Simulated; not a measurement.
# CuCl: from ε₂ to the dielectric constant ε∞

Nantokite (CuCl), space group F4̄3m (No. 216); a = 5.406 Å. The response was computed with PBEsol, for independent particles, on a mesh of 12 × 12 × 12 k-points with the bands interpolated in between, with Gaussian lines of 0.17 eV full width.

By the Kramers–Kronig relation, ε₂ at all energies fixes ε₁ at zero, which with the ions held still is ε∞.

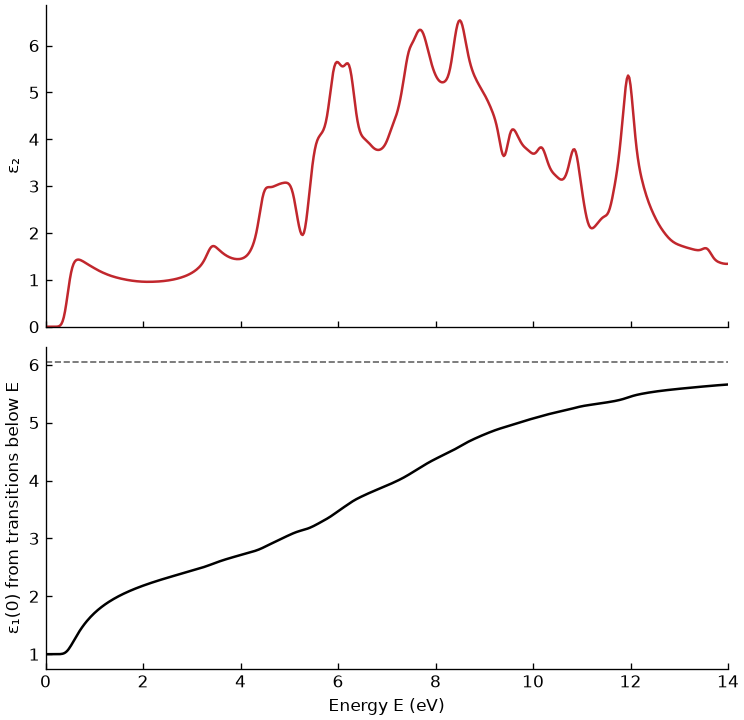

The lower curve adds up the transitions by ε₁(0) = 1 + (2/π) ∫ ε₂(E)/E dE, from zero to the energy on the axis. The dashed line marks where the run's own curve of ε₁ starts, 6.05. Half of what exceeds 1 is reached at 6.1 eV; transitions above 8 eV add 1.68. The integral ends at 5.66, so a small part comes from transitions beyond the plot. Weighted with E instead of 1/E, the same integral counts electrons: up to 14 eV it comes to 5.9 electrons for each CuCl.

Without local fields ε∞ as a rule comes out larger than with them. The attraction between electron and hole is left out; it would move strength to lower energies. Since PBEsol tends to underestimate gaps, a measured ε∞ is probably lower.

Measured cost: 12 s on 4 threads of Arm Neoverse V1, shared host (SCF, optical response and bands, PBEsol, CuCl, 2 atoms, k-mesh 7×7×7, cutoff 420 eV, dense mesh 12×12×12).
